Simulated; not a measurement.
# Atoms in ThTi₂O₆

ThTi₂O₆, monoclinic, space group C2/m (No. 12); a = 9.851 Å, b = 3.809 Å, c = 7.014 Å and β = 119.7°. The picture shows the structure after relaxing cell and atoms with PBEsol.

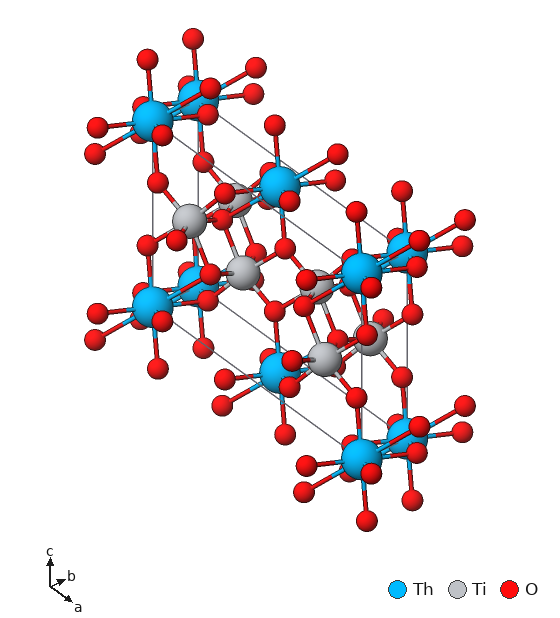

The frame is the conventional cell. Atoms beyond the cell are drawn where they complete the neighbours of those inside.

## Read from the plot

1. How many O atoms surround each Th, and how far away?
2. How many O atoms surround each Ti, and how far away?

## Answers

1. Eight O, six at 2.31–2.32 Å and two at 2.78 Å.
2. Six O, 1.85–2.10 Å away.

The run (cell relaxation, PBEsol, ThTi2O6, 9 atoms, k-mesh 8×8×6, cutoff 420 eV) took 3.1 min on 8 threads of Arm Neoverse N1, shared host.
